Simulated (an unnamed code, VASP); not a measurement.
## CaO (Lime): VASP beside the unnamed code

Aim: how closely do two programs agree when they are given the same cell, functional and k mesh?

Program: the unnamed code. Level of theory: plane waves, with VASP 6.6.1 beside it; single point at PBEsol. Results are calculated unless marked as measured.

## 1. The structure

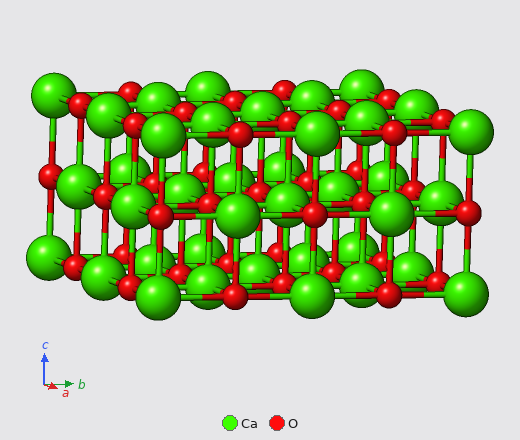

Start, viewed slightly off an axis; calcium green, oxygen red. 2×2×1 cells are drawn. This picture shows the conventional cell, with its axes. Some periodic images of atoms are drawn too.

## 2. VASP: single point, PBEsol

A single point gives forces, pressure and levels at one fixed geometry, so differences don't come from the geometry; what else differs is listed under the comparison.

Lines of VASP's logs that name or quote its potential files are left out.

Contents of INCAR:

```
SYSTEM = CaO
PREC = Accurate
ENCUT = 520
EDIFF = 1E-05
NELM = 100
ISMEAR = 0
SIGMA = 0.05
LREAL = .FALSE.
ALGO = Normal
GGA = PS
NBANDS = 14
LORBIT = 11
LWAVE = .FALSE.
LCHARG = .FALSE.
KPAR = 4
```

Contents of POSCAR:

```
CaO
1.0
    0.0000000000      2.4065000000      2.4065000000
    2.4065000000      0.0000000000      2.4065000000
    2.4065000000      2.4065000000      0.0000000000
Ca O
1 1
Direct
    0.0000000000      0.0000000000      0.0000000000
    0.5000000000      0.5000000000      0.5000000000
```

Contents of KPOINTS:

```
Automatic mesh
0
Gamma
8 8 8
0 0 0
```

Potentials, in the order of the species: Ca_sv and O (PBE family, release 64).

Run with:

```
$ mpirun -np 4 vasp_std
```

Numbers of over 12 decimals in the logs are rounded to 6 here.

The log of the run:

```text
[banner, memory and clock lines left out]
running    4 mpi-ranks, on    1 nodes
 distrk:  each k-point on    1 cores,    4 groups
 distr:  one band on    1 cores,    1 groups

 POSCAR found type information on POSCAR CaO
 POSCAR found :  2 types and       2 ions
|                                                                             |
|               ----> ADVICE to this user running VASP <----                  |
|                                                                             |
|     You enforced a specific xc type in the INCAR file but a different       |
|     [... a line on the potential file left out ...]
|     I HOPE YOU KNOW WHAT YOU ARE DOING!                                     |
|                                                                             |

 LDA part: xc-table for (Slater+PW92), standard interpolation
 POSCAR, INCAR and KPOINTS ok, starting setup
 FFT: planning ... GRIDC
 FFT: planning ... GRID_SOFT
 FFT: planning ... GRID
 WAVECAR not read
 entering main loop
       N       E                     dE             d eps       ncg     rms          rms(c)
DAV:   1     0.126586211486E+03    0.12659E+03   -0.83337E+03   812   0.116E+03
DAV:   2    -0.886732583518E+01   -0.13545E+03   -0.12666E+03  1046   0.306E+02
DAV:   3    -0.147213858289E+02   -0.58541E+01   -0.58144E+01   884   0.657E+01
DAV:   4    -0.149225063894E+02   -0.20112E+00   -0.20090E+00  1248   0.104E+01
DAV:   5    -0.149241265258E+02   -0.16201E-02   -0.16200E-02   878   0.113E+00    0.806E+00
DAV:   6    -0.134933606457E+02    0.14308E+01   -0.49836E+00   886   0.222E+01    0.360E+00
DAV:   7    -0.134220693441E+02    0.71291E-01   -0.48492E-01  1010   0.699E+00    0.176E+00
DAV:   8    -0.134071365106E+02    0.14933E-01   -0.69947E-02   940   0.287E+00    0.316E-01
DAV:   9    -0.134064447000E+02    0.69181E-03   -0.75975E-03  1046   0.631E-01    0.117E-01
DAV:  10    -0.134069032437E+02   -0.45854E-03   -0.81814E-04   882   0.372E-01    0.772E-02
DAV:  11    -0.134068324769E+02    0.70767E-04   -0.96672E-05  1050   0.144E-01    0.738E-03
DAV:  12    -0.134068316551E+02    0.82185E-06   -0.13650E-05   726   0.431E-02
   1 F= -.13406832E+02 E0= -.13406832E+02  d E =-.145241E-21
```

From OUTCAR (step 2):

```text
ion  position               nearest neighbor table
   1  0.000  0.000  0.000-   2 2.41   2 2.41   2 2.41   2 2.41   2 2.41   2 2.41
   2  0.500  0.500  0.500-   1 2.41   1 2.41   1 2.41   1 2.41   1 2.41   1 2.41

  LATTYP: Found a face centered cubic cell.
 ALAT       =     4.8130000000

 Subroutine GETGRP returns: Found 48 space group operations
 (whereof 48 operations were pure point group operations)

The static configuration has the point symmetry O_h .

 Found     29 irreducible k-points:

   k-points           NKPTS =     29   k-points in BZ     NKDIM =     29   number of bands    NBANDS=     14

   dimension x,y,z NGX =    28 NGY =   28 NGZ =   28
   dimension x,y,z NGXF=    56 NGYF=   56 NGZF=   56

   ENCUT  =  520.0 eV  38.22 Ry    6.18 a.u.   6.33  6.33  6.33*2*pi/ulx,y,z

   NELECT =      16.0000    total number of electrons

 k-points in reciprocal lattice and weights: Automatic mesh
   0.00000000  0.00000000  0.00000000       0.002
   0.12500000  0.00000000  0.00000000       0.016
   0.25000000  0.00000000  0.00000000       0.016
   0.37500000  0.00000000  0.00000000       0.016
   0.50000000  0.00000000  0.00000000       0.008
   0.12500000  0.12500000  0.00000000       0.012
   0.25000000  0.12500000  0.00000000       0.047
   0.37500000  0.12500000  0.00000000       0.047
   0.50000000  0.12500000  0.00000000       0.047
[...]
-0.37500000  0.50000000  0.12500000       0.023
  -0.25000000  0.50000000  0.25000000       0.012

 average (electrostatic) potential at core
       1 -43.8599       2 -70.2680

 E-fermi :   2.4945

 k-point     1 :       0.0000    0.0000    0.0000
  band No.  band energies     occupation
    ...
      4     -16.0760      2.00000
      5     -13.2640      2.00000
      6       2.1721      2.00000
      7       2.1721      2.00000
      8       2.1721      2.00000
      9       6.7022      0.00000
     10       8.3545      0.00000
     11       8.3545      0.00000
     12       8.3545      0.00000
     13       9.8841      0.00000
    ...

 k-point     2 :       0.1250    0.0000    0.0000
  band No.  band energies     occupation
    ...
      4     -16.0841      2.00000
      5     -13.0357      2.00000
      6       1.6226      2.00000
      7       1.9596      2.00000
      8       1.9596      2.00000
      9       7.3953      0.00000
     10       8.3059      0.00000
     11       8.6227      0.00000
     12       8.6227      0.00000
     13      10.2548      0.00000
    ...

 k-point     3 :       0.2500    0.0000    0.0000
  band No.  band energies     occupation
    ...
      4     -16.1036      2.00000
      5     -12.5761      2.00000
      6       0.6052      2.00000
      7       1.5052      2.00000
      8       1.5052      2.00000
      9       8.3489      0.00000
     10       8.8703      0.00000
     11       9.3271      0.00000
     12       9.3271      0.00000
     13      11.1470      0.00000
    ...

  Total       -0.4479834     -0.4479834     -0.4479834     -0.0000000      0.0000000     -0.0000000
  in kB      -25.7504575    -25.7504575    -25.7504575     -0.0000000      0.0000000     -0.0000000
  external PRESSURE =     -25.7504575 kB  Pullay stress =       0.0000000 kB

  energy-cutoff  :      520.00
  volume of cell :       27.87
      direct lattice vectors                 reciprocal lattice vectors
     0.000000000  2.406500000  2.406500000    -0.207770621  0.207770621  0.207770621
     2.406500000  0.000000000  2.406500000     0.207770621 -0.207770621  0.207770621
     2.406500000  2.406500000  0.000000000     0.207770621  0.207770621 -0.207770621

 POSITION                                       TOTAL-FORCE (eV/Angst)
 -----------------------------------------------------------------------------------
      0.00000      0.00000      0.00000        -0.000000      0.000000      0.000000
      2.40650      2.40650      2.40650         0.000000     -0.000000     -0.000000
 -----------------------------------------------------------------------------------
    total drift:                                0.000000      0.000000      0.000000

  FREE ENERGIE OF THE ION-ELECTRON SYSTEM (eV)
  ---------------------------------------------------
  free  energy   TOTEN  =       -13.4068316551 eV

  energy  without entropy=      -13.4068316551  energy(sigma->0) =      -13.40683166

 total charge
# of ion       s       p       d       tot
------------------------------------------
    1        2.041   5.878   0.302   8.220
    2        1.545   3.429   0.000   4.974
--------------------------------------------------
tot          3.586   9.306   0.302  13.194

[... 3 further parts left out ...]
```

The run ends at a pressure of -2.58 GPa.

## 3. The unnamed code: single point, PBEsol

The unnamed code runs on its default PAW (the set named soft_2) files.

The same cell, functional, mesh and smearing now go to the unnamed code, which takes its cutoff from its data sets.

Contents of input.yaml:

```yaml
crystal:
  lattice:
    - [0.0, 2.4065, 2.4065]
    - [2.4065, 0.0, 2.4065]
    - [2.4065, 2.4065, 0.0]
  atoms:
    - { symbol: Ca, position: [0.0, 0.0, 0.0] }
    - { symbol: O, position: [0.5, 0.5, 0.5] }
hamiltonian:
  xc: pbesol
  pseudopotentials: { kind: paw }
kpoints:
  mp_grid: { grid: [8, 8, 8] }
scf:
  occupations: { method: gaussian, width: 0.05 }
  n_extra_bands: 4
output:
  forces: true
  stress: true
  eigenvalues: true
```

Run with:

```
$ dft run input.yaml --threads 2 --pin off --max-ram 4608MiB --backend cpu --events-out ev --progress --plain --runs-dir out
```

The log of the run:

```text
scf.n_extra_bands = 4 over 8 filled bands (N_el = 16.0): the run solves 12 bands
Engine: dft, aarch64-unknown-linux-gnu
Pseudopotentials: kind: paw
Pseudopotential: Ca, paw, valence charge 10, recommended cutoff 420 eV (normal), Ca.paw
Pseudopotential: O, paw, valence charge 6, recommended cutoff 420 eV (normal), O.paw
Functional definition: PBEsol
  exchange = pbesol_x
  correlation = pbesol_c
Crystal: 2 atoms, lattice volume = 27.873 Å³
Basis set: ecut = 420 eV, 537 PW (Γ), exchange–correlation on 48×48×48 points (8 copies of the dense FFT grid, shifted against one another)
Bands: 12, of which v1, the nominal top of the filled ones, is band 8 counted from 1 (7 counted from 0)
Symmetry: 48 space group operations
Space group: Fm-3m (ITA 225), of the structure as read, at distance tolerance 3.0e-5 Å
k-points: 29 of 512
Non-local potential: Ca, projectors of the file, l = 0: 3, l = 1: 2, l = 2: 2
Non-local potential: O, projectors of the file, l = 0: 2, l = 1: 2, l = 2: 1
PAW form: soft (Blöchl's): semilocal exchange-correlation on the pseudo side does not see the compensation charge
PAW frozen core: Ca, regenerated for the run's functional, and the local potential with it (the file was generated under x = pbe(κ = 0.804, μ = 0.219515), c = pbe(β = 0.066725))
PAW frozen core: O, regenerated for the run's functional, and the local potential with it (the file was generated under x = pbe(κ = 0.804, μ = 0.219515), c = pbe(β = 0.066725))
PAW one-centre angular grid: Ca, 110 points (default); XC on 64 Gauss nodes
PAW one-centre angular grid: O, 110 points (default); XC on 64 Gauss nodes
Initial density: superposition of atomic densities (neutral atoms: chi_scale 0, normalization atom), corrected by the library's trained network
Initial wavefunctions: pseudopotential atomic-orbital guess
Functional: x = pbesol(κ = 0.804, μ = 0.123457), c = pbesol(β = 0.046)
SCF iter   1: F=—  HF=-2358.110565 eV  |F-HF|=—  |Δ(HF+E_count)|=         —  Δρ=1.38e-2  dr2=4.71e-2  ethr=1.77e-3  ⟨swp⟩=7.1  Hψ=2388  notcnv=0
preconditioner: auto → none  [insulator: Δε(μ)=3.345 eV  Ē_g=17.915 eV  σ=0.050 eV  W_gap=1.00  n_scr=8 (ndim 8)  ℏωp=26.3 eV  f_vac=0.000  D(μ)=0.00/eV (n_scr^D=0)  ε∞_Penn≈3.2]
SCF iter   2: F=—  HF=-2358.097488 eV  |F-HF|=—  |Δ(HF+E_count)|=   1.31e-2  Δρ=2.62e-3  dr2=2.08e-3  ethr=2.94e-4  ⟨swp⟩=2.2  Hψ=731  notcnv=0
SCF iter   3: F=—  HF=-2358.097114 eV  |F-HF|=—  |Δ(HF+E_count)|=   3.74e-4  Δρ=6.73e-4  dr2=4.62e-5  ethr=1.30e-5  ⟨swp⟩=2.0  Hψ=435  notcnv=0
SCF iter   4: F=—  HF=-2358.097129 eV  |F-HF|=—  |Δ(HF+E_count)|=   1.53e-5  Δρ=1.47e-4  dr2=6.88e-6  ethr=2.89e-7  ⟨swp⟩=2.1  Hψ=432  notcnv=0
iter 5 did not close the SCF: its close was put off for the readings that it lacked (scf_convergence_deferred on its scf_iter line)
SCF iter   5: F=-2358.097128 eV  HF=-2358.097128 eV  |F-HF|=6.40e-8  |Δ(HF+E_count)|=   9.85e-7  Δρ=1.75e-5  dr2=7.83e-8  ethr=4.30e-8  ⟨swp⟩=2.0  Hψ=436  notcnv=0
SCF iter   6: F=-2358.097128 eV  HF=-2358.097128 eV  |F-HF|=1.57e-8  |Δ(HF+E_count)|=   9.72e-9  Δρ=7.91e-6  dr2=1.80e-8  ethr=4.89e-10  ⟨swp⟩=2.3  Hψ=1156  notcnv=0
SCF 1 converged in 6 iterations: F = -2358.097128 eV  dr2 = 1.80e-8
  greatest PAW one-centre occupation: 0.996 electrons in one spin orbital (limit 2), on the Ca atom at site 0 (counted from 0), in its partial waves of l = 0
SCF converged after 6 iterations
Free energy (F): -2358.097128 eV
Harris-Foulkes:  -2358.097128 eV  (|F-HF|=1.57e-8)
Internal energy: -2358.097128 eV  (E = F + TS)
E sigma→0 (E₀):  -2358.097128 eV
Fermi energy:    9.271256 eV
--- Per-component energies (eV) ---
  E_band       = -102.667182
  E_kinetic    = 454.543763
  E_local      = -892.099169  (includes V_loc(G=0)·N_el)
  E_nonlocal   = 112.753031
  E_hartree    = 294.250086
  E_xc         = -210.401561
  E_vxc        = -266.130168  (∫ρ·V_xc dr)
  E_paw        = -988.919885  (= ΣΔE_a)
  E_vpaw       = -100.239412  (= ΣTr[D̂ρ^β])
  E_aug_tail   = 0.002422  (compensation charges beyond the density's cutoff)
  E_ewald      = -1128.379897
  E_core_change = 0.154082  (= ΣΔE_core)
  E_smearing   = -0.000000  (= −TS)
  E_closure    = 0.000000  (closes the sum)
  Σ components = -2358.097128   (vs F -2358.097128, Δ=0.00e0)
--- Forces (eV/Å), atoms counted from 1 ---
  atom   1  Ca    -0.00000000     0.00000000     0.00000000
  atom   2  O      0.00000000    -0.00000000     0.00000000
  max |Σ_I F_I| component: 1.39e-29 eV/Å
--- Stress (GPa, compression-positive) ---
       -3.118705      -0.000000      -0.000000
       -0.000000      -3.118705      -0.000000
       -0.000000       0.000000      -3.118705
  P = ⅓ Tr σ = -3.1187 GPa (-31.187 kbar)
--- Band table (eV; the first three rows and the last of 29) ---
  k-point 0: bands = [... 4 lower, -7.9292, 7.4927, 7.4927, 7.4927, 12.0374, 13.6917, 13.6917, 13.6917]
  k-point 1: bands = [... 4 lower, -7.7037, 6.9461, 7.2828, 7.2828, 12.7296, 13.6405, 13.9582, 13.9582]
  k-point 2: bands = [... 4 lower, -7.2487, 5.9342, 6.8331, 6.8331, 13.6801, 14.2033, 14.6592, 14.6592]
  k-point 28: bands = [... 4 lower, -7.2930, 6.2022, 6.4183, 6.4183, 13.7491, 13.7491, 15.8761, 17.0726]
```

Elapsed: 0.58 s, on 2 threads of Arm Neoverse V2, shared host; peak memory 0.26 GiB; 0.79 s of CPU time.

The run ends at a pressure of -3.12 GPa.

## 4. Side by side

Known differences besides the PAW data sets themselves: the cutoff is 420 eV in the unnamed code and 520 eV in VASP; the unnamed code makes its cores anew for this functional, VASP keeps those of its PBE data sets; VASP leaves aspherical gradient terms in its spheres out (LASPH is not set), the unnamed code keeps them. Total energies have different zeros and are not compared.

The two programs side by side:

| quantity | unnamed code | VASP | difference |
| --- | --- | --- | --- |
| pressure (GPa) | -3.12 | -2.58 | -0.54 |
| gap on the k mesh (eV) | 3.557 | 3.535 | +0.022 |

The unnamed code's pressure holds a Pulay correction of 0.44 GPa; VASP's holds none.

## 5. Results

```
difference in gap on the k mesh (single point, PBEsol) : 0.022 eV
difference in pressure (single point, PBEsol)          : -0.54 GPa
```

The difference in pressure is -0.54 GPa (single point, PBEsol), within the 1 GPa picked in this series as the mark of a large difference. Differences of this kind measure data sets and numerical settings, not the functional's error against experiment.

[Lines on the potential files, build, host, timing and source positions are cut from VASP's logs without a mark.]

[Logs are printed without paths, hosts, clocks, repeated set-up lines and the standing remarks that a program may print on its own settings, such as how far it seeks lower states.]

[Hosts, paths, dates, database ids (printed as entryN), source tags and the programs' standing remarks are cut or masked in the printed files.]
